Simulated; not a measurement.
# Structure of Y

Y in the hexagonal space group P6₃/mmc, a = 3.682 Å and c = 5.700 Å. The picture shows the structure after relaxing cell and atoms with r²SCAN.

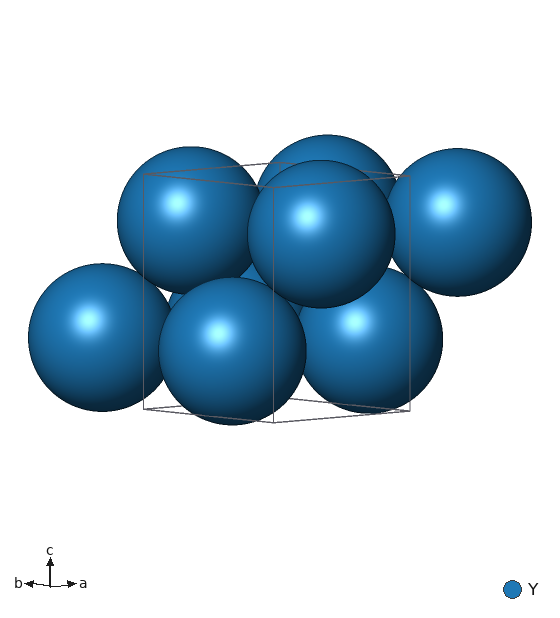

Balls are drawn so that nearest neighbours touch.

Around each Y lie twelve Y, at the corners of an anticuboctahedron, six at 3.56 Å and six at 3.68 Å.

With 2 formula units in a cell of 66.9 Å³ the density is 4.41 g/cm³.

Run time: 13 s on 4 threads of Arm Neoverse V1, shared host (cell relaxation, r2SCAN, Y, 2 atoms, k-mesh 12×12×8, cutoff 520 eV).
